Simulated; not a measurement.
# SiC (P6_3mc): Pt_Si, q = 0, part 2 of 2

Wanted: the geometry of Pt_Si at charge 0 in SiC (P6_3mc), and the states that it brings. We take a cell of 108 host atoms with 1 Si taken out and 1 Pt put in.

Plane-wave PAW DFT, r2SCAN; relaxation and single points of a defect supercell.

So far: The structure; Relaxation, r2SCAN.

## 3. Single point on the relaxed structure

Level of this step: plane-wave PAW DFT, r2SCAN; single point of a neutral defect supercell on the structure relaxed with r2SCAN; PAW set soft_1.

Defect states can disperse in a cell of this size, so the energy is taken again at a 2×2×2 shifted mesh, on the relaxed structure. This run also reports how far each state near the gap is spread, and the spin density at the nuclei.

The sampling is now a 2×2×2 shifted mesh.

Contents of q0_M2.point/input.yaml:

```yaml
crystal:
  checkpoint: "../q0_M2.relax.run"
  host: checkpoint
basis:
  ecutwfc: 500
  xc_grid: 2
hamiltonian:
  xc: r2scan
  pseudopotentials: { kind: paw, paw: { folder: soft_1 } }
kpoints:
  mp_grid: { grid: [2, 2, 2], shift: [0.5, 0.5, 0.5] }
magnetization:
  spin_polarized: true
  initial_magnetization: 2
  spin_locking: { lock_magnetization: hard }
scf:
  occupations: { method: fermi_dirac, width: 0.01 }
  max_iter: 80
output:
  forces: true
  eigenvalues: true
  charged_corrections:
    epsilon: [7.09, 7.09, 7.35]
    static_epsilon: [10.43, 10.43, 10.95]
    defect_position: [0.666667, 0.666667, 0.499722]
  eigenstates: { localisation: true }
  populations: true
  efg: {}
  band_densities: [{ bands: [v1, v1] }, { bands: [c1, c1] }]
  write_density: true
  write_potential: true
  volumetric_format: npy
  elf: true
checkpoint:
  read: "../q0_M2.relax.run"
  write: "../q0_M2.point.run"
  compress: false
  write_wavefunctions: false
  write_every: 100000
```

On the command line:

```console
dft run input.yaml --threads 4 --pin off --max-ram 15073MiB --backend cpu --events-out ev --progress --plain --runs-dir out
```

Numbers of over 12 decimals in the logs are rounded to 6 here.

What it wrote:

```text
[...]
crystal.checkpoint: the structure is that of <dir>, a `relax` run, at its step 7: its result, under r2scan at a charge of 0 e; 108 atoms read, 0 with a starting moment; crystal.structure_sha256 for this input is
Pt: output.efg is read without spin–orbit coupling, which moves field gradients at and beside such atoms by some per cent and up to a factor of two; PAW files take it under magnetization.noncollinear and magnetization.spin_orbit
[...]
Crystal: 108 atoms, lattice volume = 1116.095 Å³
Basis set: ecut = 500 eV, 28399 PW (Γ), exchange–correlation on 144×144×240 points (8 copies of the dense FFT grid, shifted against one another)
Bands: 332, of which v1, the nominal top of the filled ones, is band 223 counted from 1 (222 counted from 0)
Symmetry: 1 space group operations
[...]
k-points: 4 of 8 (time reversal used)
[...]
Stability of the state it starts from, as read at its close in the collinear treatment: not read, because the mixer in use, unlike msr1, does not test its closes by its own steps (another_mixer); its run was given moments
Starting moments: Σ|m| = 2 μB on 108 of 108 sites; this step starts from the density that it was given
[...]
SCF iter  15: F=-60025.734992 eV  HF=-60025.734992 eV  |F-HF|=1.52e-9  |Δ(HF+E_count)|=   2.87e-9  Δρ=4.91e-7 (↑4.91e-7 ↓2.63e-7)  dr2=4.97e-9  dr2_τ=7.58e-11  dr2_m=5.34e-10  M=2.000 μB ∫|m|=2.081 μB  ethr=1.88e-12  ⟨swp⟩=7.5  Hψ=12679  notcnv=0
SCF 1 converged in 15 iterations: F = -60025.734992 eV  dr2 = 4.97e-9
[...]
this state was not tested for a lower state beside it, because the mixer in use, unlike msr1, does not test its closes by its own steps (another_mixer; see scf.mixing.algorithm and scf.lower_state_search)
SCF converged after 15 iterations
Magnetization: 2.0000 μB (224.0000 up, 222.0000 down)
Absolute magnetization: 2.0828 μB (∫|ρ↑−ρ↓|, with the PAW one-centre terms)
[...]
Per-site moments (μB) at R_I (Å): [(4.611594528724655e-5, 0.776213), (0.000166332, 0.776669), (0.000118138, 0.776784), [... 105 left out ...]
Free energy (F): -60025.734992 eV
[...]
Internal energy: -60025.733813 eV  (E = F + TS)
E sigma→0 (E₀):  -60025.734402 eV
Entropy (-TS):   -0.001178 eV (-0.011 meV/atom)
Fermi energy:    10.860882 (↑ 10.878848, ↓ 10.188398) eV
[...]
--- Forces (eV/Å), atoms counted from 1 ---
  atom   1  Si     0.05275787    -0.02816189     0.05034636
  atom   2  Si    -0.01542984     0.01077131     0.00281391
  [... 26 atoms left out ...]
  atom  29  Si     0.02735720    -0.00105875     0.10073655
  [... 29 atoms left out ...]
  atom  59  C      0.73359258     0.05810259     0.20296710
  [... 2 atoms left out ...]
  atom  62  Si    -0.00086737    -0.00244812     0.03334972
  [... 2 atoms left out ...]
  atom  65  Si     0.14302095     0.27274005     0.11155160
  [... 5 atoms left out ...]
  atom  71  C     -0.46216394     0.26185457    -0.16691931
  [... 5 atoms left out ...]
  atom  77  Si    -0.15994905    -0.24986996     0.11100198
  [... 11 atoms left out ...]
  atom  89  Si     0.02009586    -0.01661503     0.09561632
  [... 11 atoms left out ...]
  atom 101  Pt     0.09710088    -0.06613836    -0.04628105
  [... 2 atoms left out ...]
  atom 104  C     -0.13703155     0.08105932    -0.14737404
  [... 2 atoms left out ...]
  atom 107  C      0.33585989    -0.67101342     0.21159448
  [... 1 atom left out ...]
  max |Σ_I F_I| component: 6.03e-2 eV/Å
--- PAW observables at the nuclei: V_zz in 10²¹ V/m², potentials from the cell's mean, atoms counted from 1 ---
  [... 56 lines on atoms farther from the defect left out ...]
  atom  29  Si V_zz =    +0.863893   η = 0.8913   by run symmetry: allowed
            electrostatic potential = -1361.727327 V   contact ρ = 12850.953377 e/Å³   contact ρ_s (e/Å³): all electrons +0.081839, valence +0.083916
  [... 58 lines on atoms farther from the defect left out ...]
  atom  59  C  V_zz =    +2.825929   η = 0.0869   by run symmetry: allowed
[...]
atom  62  Si V_zz =    -0.741249   η = 0.3557   by run symmetry: allowed
[...]
atom  65  Si V_zz =    +0.946069   η = 0.4905   by run symmetry: allowed
[...]
atom  71  C  V_zz =    +2.254452   η = 0.2179   by run symmetry: allowed
[...]
atom  77  Si V_zz =    +0.947430   η = 0.4891   by run symmetry: allowed
[...]
atom  89  Si V_zz =    +0.867781   η = 0.8791   by run symmetry: allowed
[...]
atom 101  Pt V_zz =   -24.963311   η = 0.2550   by run symmetry: allowed
[...]
atom 104  C  V_zz =    +1.792566   η = 0.0407   by run symmetry: allowed
[...]
atom 107  C  V_zz =    +2.776215   η = 0.0886   by run symmetry: allowed
[...]
--- Band table (eV; the first three rows and the last of 8) ---
[...]
[... further k-points left out ...]
--- Löwdin populations: 108 sites ---
  site symbol       q [e]    m [muB]
     0     Si      2.9314     0.0002
     1     Si      2.9345     0.0007
  [... 26 atoms left out ...]
    28     Si      2.9719     0.0090
  [... 29 atoms left out ...]
    58      C      4.8594     0.1674
  [... 2 atoms left out ...]
    61     Si      2.9487     0.0005
  [... 2 atoms left out ...]
    64     Si      2.9715     0.0058
  [... 5 atoms left out ...]
    70      C      4.8736     0.2339
  [... 5 atoms left out ...]
    76     Si      2.9718     0.0056
  [... 11 atoms left out ...]
    88     Si      2.9720     0.0089
  [... 11 atoms left out ...]
   100     Pt     17.0689     0.5317
  [... 2 atoms left out ...]
   103      C      4.9464     0.3264
  [... 2 atoms left out ...]
   106      C      4.8621     0.1723
  [... 1 atom left out ...]
  spilling = 0.010093 (of n_electrons = 446.000000)
--- Band densities, each state counted as filled ---
  window                                       electrons  max residual (eV)  cut levels
  bands: [v1, v1]                    1.000000 + 1.000000             2.3e-4           0
  bands: [c1, c1]                    1.000000 + 1.000000             1.5e-4           0
```

Wall time 14 min (4 threads of Arm Neoverse V1, shared host); peak memory 9.3 GiB; 56 min of CPU time.

In the SCF lines HF is the Harris–Foulkes energy and dr2 the Hartree energy of the density residual, in eV; the loop may stop once dr2 is under the threshold and the program's other checks hold. Hψ counts applications of the Hamiltonian.

Under r2SCAN at a 2×2×2 shifted mesh the largest force component on this structure is 0.73 eV/Å, so it isn't at rest in these settings.

From eigenstates.tsv, first k-point; energies on the run's zero. The participation number counts the atoms that a state is spread over, of 108; bands count from 0.

```tsv
spin	band	energy (eV)	occupation	participation	largest share on	share
down	216	8.927	1.00	68.5	Pt101	0.05
down	217	9.012	1.00	71.6	C56	0.03
down	218	9.094	1.00	47.1	Pt101	0.10
down	219	9.136	1.00	51.4	Pt101	0.09
down	220	9.194	1.00	49.0	Pt101	0.09
down	221	9.295	1.00	71.3	Pt101	0.05
down	222	10.880	0.00	7.1	Pt101	0.31
down	223	11.262	0.00	9.2	Pt101	0.26
down	224	11.407	0.00	8.2	Pt101	0.29
down	225	12.522	0.00	85.3	Si16	0.02
down	226	12.594	0.00	71.3	Si4	0.03
up	218	9.030	1.00	38.0	Pt101	0.12
up	219	9.099	1.00	70.2	Pt101	0.04
up	220	9.155	1.00	71.9	Pt101	0.04
up	221	9.262	1.00	79.2	Pt101	0.03
up	222	10.401	1.00	7.4	Pt101	0.30
up	223	10.539	1.00	8.7	Pt101	0.25
up	224	10.915	0.03	8.0	Pt101	0.28
up	225	12.505	0.00	86.8	Si16	0.02
up	226	12.564	0.00	76.1	Si4	0.03
up	227	12.785	0.00	89.9	Si87	0.02
up	228	12.913	0.00	67.6	Si15	0.03
```

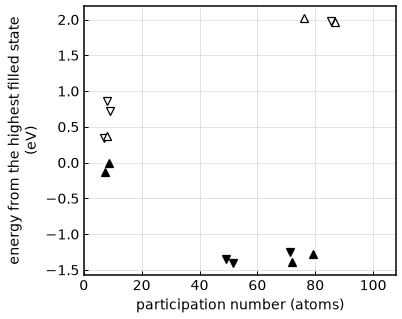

States next to the filling edge at the first k-point: energy against spread. Filled marks are occupied, open marks empty; triangles up and down are the spins.

Under r2SCAN at the first k-point of a 2×2×2 shifted mesh, the highest filled state is spin up, spread over 9 of 108 atoms, and the lowest empty one, 0.34 eV above it, is spin down, spread over 7 of 108 atoms.

Valence electrons by atom (Löwdin), nearest atoms first, with the excess over far atoms of the same element, which can also hold differences between inequivalent host sites (the log counts sites from 0):

```tsv
atom	distance from the centre (Å)	electrons	excess
Pt101	0.02	17.069	-
C71	2.04	4.874	-0.104
C107	2.04	4.862	-0.116
C59	2.04	4.859	-0.119
C104	2.06	4.946	-0.032
Si29	3.08	2.972	0.031
Si89	3.08	2.972	0.031
Si77	3.10	2.972	0.031
```

The largest moments in the atoms' spheres: Pt101 0.38, C104 0.15, C71 0.12, C107 0.08, C59 0.08, C35 0.02 μB.

Contact couplings A = (2/3) μ0 ge μB gN μN ρs / (2S h), for each element's most abundant magnetic isotope:

```tsv
atom	isotope	distance from the centre (Å)	contact spin density (e/Å³)	A (MHz)
Pt101	195Pt	0.02	-6.11	-441.9
C104	13C	2.06	0.357	29.7
C11	13C	4.74	0.202	16.8
C71	13C	2.04	0.194	16.1
C107	13C	2.04	0.172	14.3
C59	13C	2.04	0.167	13.9
C35	13C	4.75	0.159	13.3
C47	13C	4.75	0.155	12.9
C69	13C	4.78	0.124	10.3
C33	13C	4.77	0.110	9.2
```

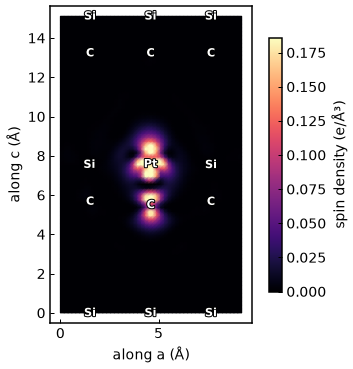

Spin density in the ac plane at fractional y = 0.667, through the centre, with atoms of Si and C and Pt within 0.45 Å of it.

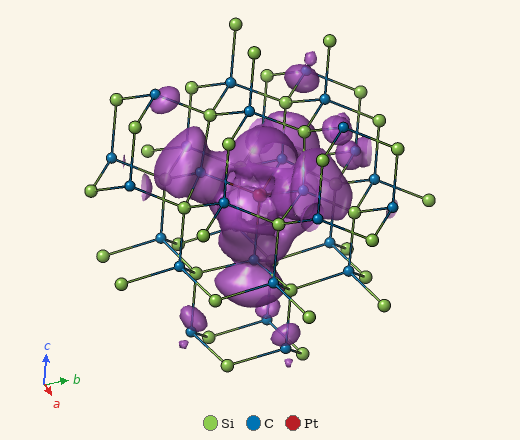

Surface of spin density = 0.011 e/Å³, which holds about 70 % of the integral of its size. Atoms within 5.5 Å of the centre are drawn.

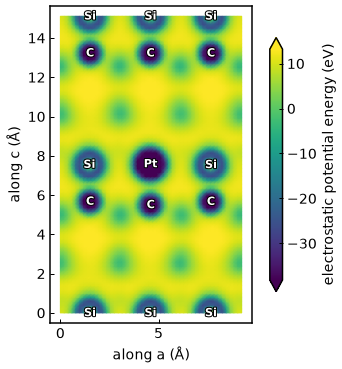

Electrostatic potential energy in the ac plane at fractional y = 0.667, through the centre, with atoms of Si and C and Pt within 0.45 Å of it. With pseudopotentials it is smooth inside the atoms' cores, unlike the true potential.

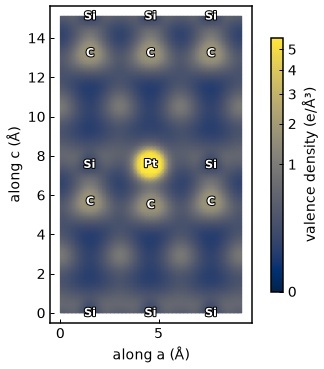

Valence density in the ac plane at fractional y = 0.667, through the centre, with atoms of Si and C and Pt within 0.45 Å of it. It is the smooth field of the valence electrons, not physical close to the nuclei. The colour scale is stretched toward low values.

From the caveats of place-levels on the r2SCAN run of this state at a 2×2×2 shifted mesh, each cut to its opening words:

- charge 0 (2 μB): flagged: stability check not made

## 4. What came out

```
charge                                                                 : 0
total moment                                                           : 2.00 μB, locked in the input
energy gained in the first finished relaxation of this state as set up : 5.36 eV, from the randomly displaced start
largest displacement from the ideal sites                              : 0.17 Å
neighbours of Pt101                                                    : C 2.02, C 2.04, C 2.04, C 2.08, Si 3.09, Si 3.09, Si 3.09, Si 3.09, Si 3.09, Si 3.09, Si 3.11, Si 3.11, Si 3.11, Si 3.11 Å
move of Pt101 off its site                                             : 0.02 Å
highest filled state at the first k-point                              : spin up, spread over 9 of 108 atoms
lowest empty state at the first k-point                                : 0.34 eV above it, spin down, spread over 7 of 108 atoms
```

**Reading.** At charge 0 the cell relaxes by 5.36 eV from its start (a figure that depends in part on that start) in its first finished relaxation; after the last one (r2SCAN) atoms stand up to 0.17 Å from the ideal sites; at the first k-point the highest filled state is spread over 9 of 108 atoms and the lowest empty one lies 0.34 eV above it. place-levels (r2SCAN) holds charge 0 at 2 μB (lowest) and 0 μB (0.11 eV over the lowest), and puts (+1/0) at 0.84 eV and (0/−1) at 1.60 eV above the valence top, with a gap of 2.37 eV. The energy fell by 5.364 eV from the randomly displaced start; against the sites as typed, C104 ends farthest off, by 0.17 Å. Limits: r2SCAN makes the gap too small and tends to spread out bound carriers; spin–orbit coupling, which can matter with heavy atoms, is left out; force components of up to 0.73 eV/Å remain in a run at the final settings.

[Logs are printed without paths, hosts, clocks, repeated set-up lines and the standing remarks that a program may print on its own settings, such as how far it seeks lower states.]

[Hosts, paths, dates, database ids (printed as entryN), source tags and the programs' standing remarks are cut or masked in the printed files.]

[A defect's name tells the site on which it was built; relaxed atoms can leave that site.]

[For some hosts the program warned that the k-mesh of the response run may be too coarse for force constants and the static dielectric constant; such warnings are not shown here.]
